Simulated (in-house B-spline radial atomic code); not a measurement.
**U⁷⁺: binding energies from hole states**

Wanted: ΔSCF binding energies of U⁷⁺.

Program: in-house B-spline radial atomic code version 1. Level of theory: Dirac-Hartree-Fock, average of configuration, Fermi nucleus, basis-set limit. These are calculated values, not measurements, unless marked.

## 1. The system

| Quantity | Value |
| --- | --- |
| element | uranium (Z = 92) |
| charge | +7 |
| electrons | 85 |
| configuration | [Xe] 4f14 5d10 6s2 6p5 |
| Hamiltonian | Dirac-Coulomb |
| nucleus | Fermi, rms radius 5.857 fm |

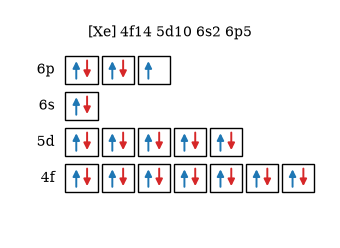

The shells outside the core, filled by Hund's rule for the drawing.

The boxes draw the filling by Hund's rule, which heavy ions in jj coupling don't follow; these runs average over all states of the configuration.

Settings, as recorded:

```ini
Z = 92
electrons = 85.0
configuration = [Xe] 4f14 5d10 6s2 6p5
hamiltonian = dirac
method = hf
spin_polarised = False
nucleus = fermi
rms_radius = 5.8571
mass_number = 238
atomic_mass = 238.050786936
speed_of_light = 137.035999084
```

The reference is known from an earlier run: -28042.624309 hartree in all. Up to eight levels, counted from the top:

| orbital | occupation | energy (eV) | <r> (bohr) |
| --- | --- | --- | --- |
| 5s1/2 | 2 | -434.33 | 0.6693 |
| 5p1/2 | 2 | -366.68 | 0.6965 |
| 5p3/2 | 4 | -310.60 | 0.7693 |
| 5d3/2 | 4 | -206.96 | 0.8537 |
| 5d5/2 | 6 | -198.29 | 0.8792 |
| 6s1/2 | 2 | -138.48 | 1.397 |
| 6p1/2 | 1.66667 | -115.00 | 1.501 |
| 6p3/2 | 3.33333 | -102.38 | 1.647 |

## 2. The 3d5/2 hole

In configurations, a minus sign after the shell means j = l − 1/2 and a plus sign j = l + 1/2; the count of electrons follows.

Changes to the settings of step 1:

```diff
@@ -1,4 +1,4 @@
 Z = 92
-electrons = 85.0
-configuration = [Xe] 4f14 5d10 6s2 6p5
+electrons = 84.0
+configuration = 1s2 2s2 2p6 3s2 3p6 3d-4 3d+5 4s2 4p6 4d10 4f14 5s2 5p6 5d10 6s2 6p5
 hamiltonian = dirac
```

The program writes no log. Results of the run, from its result record (rounded, main fields):

```text
status: converged
iterations: 10
energy [hartree]: {"total": -27907.9682835, "kinetic": 34147.6224423, "nuclear": -71567.5771021, "coulomb": 9964.75567222, "exact_exchange": -452.76929587}
breit [hartree]: {"gaunt": 41.78742, "retardation": -4.396354, "frequency_dependence": -1.003235}
qed [hartree]: {"self_energy": 33.8955, "uehling": -8.445455, "wichmann_kroll": 0.4499016}
total_with_corrections [hartree]: -27845.6434999
orbitals [hartree, bohr; first row names the columns]:
  - ["name", "occ", "eps", "<r>"]
  - ["1s1/2", 2.0, -4287.5785, 0.013659]
  - ["2s1/2", 2.0, -814.5547, 0.056508]
  - ["2p1/2", 2.0, -784.92384, 0.045822]
  - ["2p3/2", 4.0, -643.89809, 0.055983]
  - ["3s1/2", 2.0, -213.64925, 0.14663]
  - ["3p1/2", 2.0, -200.38881, 0.13781]
  - ["3p3/2", 4.0, -167.11936, 0.15597]
  - ["3d3/2", 4.0, -146.45767, 0.1345]
  - ["3d5/2", 5.0, -139.71753, 0.14065]
  - ["4s1/2", 2.0, -59.851461, 0.31753]
  - ["4p1/2", 2.0, -53.751922, 0.3157]
  - ["4p3/2", 4.0, -44.904095, 0.35025]
  - ["4d3/2", 4.0, -35.158766, 0.34598]
  - ["4d5/2", 6.0, -33.465998, 0.35603]
  - ["4f5/2", 6.0, -20.608575, 0.3432]
  - ["4f7/2", 8.0, -20.110535, 0.34901]
  - ["5s1/2", 2.0, -17.182477, 0.65983]
  - ["5p1/2", 2.0, -14.668177, 0.68484]
  - ["5p3/2", 4.0, -12.51692, 0.75533]
  - ["5d3/2", 4.0, -8.6386601, 0.83035]
  - ["5d5/2", 6.0, -8.2909434, 0.85496]
  - ["6s1/2", 2.0, -5.8083781, 1.3538]
  - ["6p1/2", 1.6667, -4.9059721, 1.446]
  - ["6p3/2", 3.3333, -4.3952816, 1.5817]
sum_r [bohr^k]: {"-1": 778.0575, "1": 38.48071, "2": 34.66657}
energy_minus_base [hartree]: 134.656026
energy_minus_base_with_corrections [hartree]: 134.459371
```

Run time: 1.6 s. Hardware: 1 thread, shared host.

energy_minus_base is the energy less that of the reference run.

## 3. The 4s hole

Settings, as recorded:

```ini
Z = 92
electrons = 84.0
configuration = 1s2 2s2 2p6 3s2 3p6 3d10 4s1 4p6 4d10 4f14 5s2 5p6 5d10 6s2 6p5
hamiltonian = dirac
method = hf
spin_polarised = False
nucleus = fermi
rms_radius = 5.8571
mass_number = 238
atomic_mass = 238.050786936
speed_of_light = 137.035999084
```

Results of the run:

```text
status: converged
iterations: 10
energy [hartree]: {"total": -27985.355218, "kinetic": 34187.0885009, "nuclear": -71749.6848431, "coulomb": 10033.1588197, "exact_exchange": -455.917695423}
breit [hartree]: {"gaunt": 41.92738, "retardation": -4.421309, "frequency_dependence": -1.007414}
qed [hartree]: {"self_energy": 33.75373, "uehling": -8.407935, "wichmann_kroll": 0.4480044}
total_with_corrections [hartree]: -27923.026089
orbitals [hartree, bohr; first row names the columns]:
  - ["name", "occ", "eps", "<r>"]
  - ["1s1/2", 2.0, -4284.9947, 0.013658]
  - ["2s1/2", 2.0, -811.77093, 0.05653]
  - ["2p1/2", 2.0, -782.09995, 0.045828]
  - ["2p3/2", 4.0, -641.25822, 0.056015]
  - ["3s1/2", 2.0, -212.0291, 0.14712]
  - ["3p1/2", 2.0, -198.61829, 0.13823]
  - ["3p3/2", 4.0, -165.81331, 0.15645]
  - ["3d3/2", 4.0, -144.55619, 0.13513]
  - ["3d5/2", 6.0, -137.94876, 0.14052]
  - ["4s1/2", 1.0, -59.602626, 0.32001]
  - ["4p1/2", 2.0, -53.163742, 0.31733]
  - ["4p3/2", 4.0, -44.442218, 0.35219]
  - ["4d3/2", 4.0, -34.797357, 0.3484]
  - ["4d5/2", 6.0, -33.172027, 0.35892]
  - ["4f5/2", 6.0, -20.327851, 0.34708]
  - ["4f7/2", 8.0, -19.905713, 0.3522]
  - ["5s1/2", 2.0, -17.107068, 0.66117]
  - ["5p1/2", 2.0, -14.620668, 0.6869]
  - ["5p3/2", 4.0, -12.476798, 0.75747]
  - ["5d3/2", 4.0, -8.6048191, 0.83351]
  - ["5d5/2", 6.0, -8.266076, 0.8577]
  - ["6s1/2", 2.0, -5.7937567, 1.3569]
  - ["6p1/2", 1.6667, -4.8971199, 1.4488]
  - ["6p3/2", 3.3333, -4.3870806, 1.5848]
sum_r [bohr^k]: {"-1": 780.0362, "1": 38.46436, "2": 34.80066}
energy_minus_base [hartree]: 57.2690912
energy_minus_base_with_corrections [hartree]: 57.0767819
```

It took 1.6 s on 1 thread, shared host.

## 4. The 4p1/2 hole

Settings, as recorded:

```ini
Z = 92
electrons = 84.0
configuration = 1s2 2s2 2p6 3s2 3p6 3d10 4s2 4p-1 4p+4 4d10 4f14 5s2 5p6 5d10 6s2 6p5
hamiltonian = dirac
method = hf
spin_polarised = False
nucleus = fermi
rms_radius = 5.8571
mass_number = 238
atomic_mass = 238.050786936
speed_of_light = 137.035999084
```

Results of the run:

```text
status: converged
iterations: 10
energy [hartree]: {"total": -27991.4912589, "kinetic": 34195.9493503, "nuclear": -71763.0796924, "coulomb": 10031.9474711, "exact_exchange": -456.308387889}
breit [hartree]: {"gaunt": 41.84968, "retardation": -4.413601, "frequency_dependence": -1.009506}
qed [hartree]: {"self_energy": 33.86974, "uehling": -8.43643, "wichmann_kroll": 0.4493588}
total_with_corrections [hartree]: -27929.1451362
orbitals [hartree, bohr; first row names the columns]:
  - ["name", "occ", "eps", "<r>"]
  - ["1s1/2", 2.0, -4285.1849, 0.013658]
  - ["2s1/2", 2.0, -811.89134, 0.056521]
  - ["2p1/2", 2.0, -782.10321, 0.045833]
  - ["2p3/2", 4.0, -641.33817, 0.056012]
  - ["3s1/2", 2.0, -212.13612, 0.14698]
  - ["3p1/2", 2.0, -198.54515, 0.13837]
  - ["3p3/2", 4.0, -165.8546, 0.15645]
  - ["3d3/2", 4.0, -144.5543, 0.13511]
  - ["3d5/2", 6.0, -137.97756, 0.14051]
  - ["4s1/2", 2.0, -59.293497, 0.31892]
  - ["4p1/2", 1.0, -53.475889, 0.31863]
  - ["4p3/2", 4.0, -44.603359, 0.35188]
  - ["4d3/2", 4.0, -34.641384, 0.34871]
  - ["4d5/2", 6.0, -33.227579, 0.35875]
  - ["4f5/2", 6.0, -20.277852, 0.34718]
  - ["4f7/2", 8.0, -19.928454, 0.3521]
  - ["5s1/2", 2.0, -17.135595, 0.66152]
  - ["5p1/2", 2.0, -14.588259, 0.68665]
  - ["5p3/2", 4.0, -12.486967, 0.75721]
  - ["5d3/2", 4.0, -8.5957671, 0.83392]
  - ["5d5/2", 6.0, -8.2694131, 0.8575]
  - ["6s1/2", 2.0, -5.7994066, 1.356]
  - ["6p1/2", 1.6667, -4.8908461, 1.4501]
  - ["6p3/2", 3.3333, -4.3889035, 1.5843]
sum_r [bohr^k]: {"-1": 780.1824, "1": 38.46277, "2": 34.79419}
energy_minus_base [hartree]: 51.1330503
energy_minus_base_with_corrections [hartree]: 50.9577347
```

Run time: 1.6 s. Hardware: 1 thread, shared host.

## 5. The 4p3/2 hole

Settings, as recorded:

```ini
Z = 92
electrons = 84.0
configuration = 1s2 2s2 2p6 3s2 3p6 3d10 4s2 4p-2 4p+3 4d10 4f14 5s2 5p6 5d10 6s2 6p5
hamiltonian = dirac
method = hf
spin_polarised = False
nucleus = fermi
rms_radius = 5.8571
mass_number = 238
atomic_mass = 238.050786936
speed_of_light = 137.035999084
```

Results of the run:

```text
status: converged
iterations: 10
energy [hartree]: {"total": -28000.0855252, "kinetic": 34229.0526947, "nuclear": -71812.6660668, "coulomb": 10040.3900277, "exact_exchange": -456.862180875}
breit [hartree]: {"gaunt": 41.9326, "retardation": -4.414501, "frequency_dependence": -0.99342}
qed [hartree]: {"self_energy": 33.87076, "uehling": -8.442015, "wichmann_kroll": 0.4497044}
total_with_corrections [hartree]: -27937.6456301
orbitals [hartree, bohr; first row names the columns]:
  - ["name", "occ", "eps", "<r>"]
  - ["1s1/2", 2.0, -4284.7742, 0.013658]
  - ["2s1/2", 2.0, -811.65475, 0.056524]
  - ["2p1/2", 2.0, -781.94419, 0.045828]
  - ["2p3/2", 4.0, -641.07003, 0.056019]
  - ["3s1/2", 2.0, -211.95433, 0.14702]
  - ["3p1/2", 2.0, -198.48359, 0.13824]
  - ["3p3/2", 4.0, -165.63429, 0.15663]
  - ["3d3/2", 4.0, -144.40555, 0.13515]
  - ["3d5/2", 6.0, -137.78649, 0.14054]
  - ["4s1/2", 2.0, -59.228897, 0.31892]
  - ["4p1/2", 2.0, -53.258928, 0.31738]
  - ["4p3/2", 3.0, -44.572898, 0.35401]
  - ["4d3/2", 4.0, -34.76491, 0.34861]
  - ["4d5/2", 6.0, -33.043884, 0.35924]
  - ["4f5/2", 6.0, -20.264574, 0.34767]
  - ["4f7/2", 8.0, -19.812593, 0.35281]
  - ["5s1/2", 2.0, -17.123276, 0.66199]
  - ["5p1/2", 2.0, -14.617655, 0.6872]
  - ["5p3/2", 4.0, -12.463956, 0.75672]
  - ["5d3/2", 4.0, -8.6013035, 0.83395]
  - ["5d5/2", 6.0, -8.2588843, 0.85835]
  - ["6s1/2", 2.0, -5.7974367, 1.3565]
  - ["6p1/2", 1.6667, -4.8965488, 1.449]
  - ["6p3/2", 3.3333, -4.3858815, 1.5854]
sum_r [bohr^k]: {"-1": 780.7214, "1": 38.45359, "2": 34.80868}
energy_minus_base [hartree]: 42.5387839
energy_minus_base_with_corrections [hartree]: 42.4572408
```

Wall time 1.6 s (1 thread, shared host).

(Part 1 of 2 ends here.)
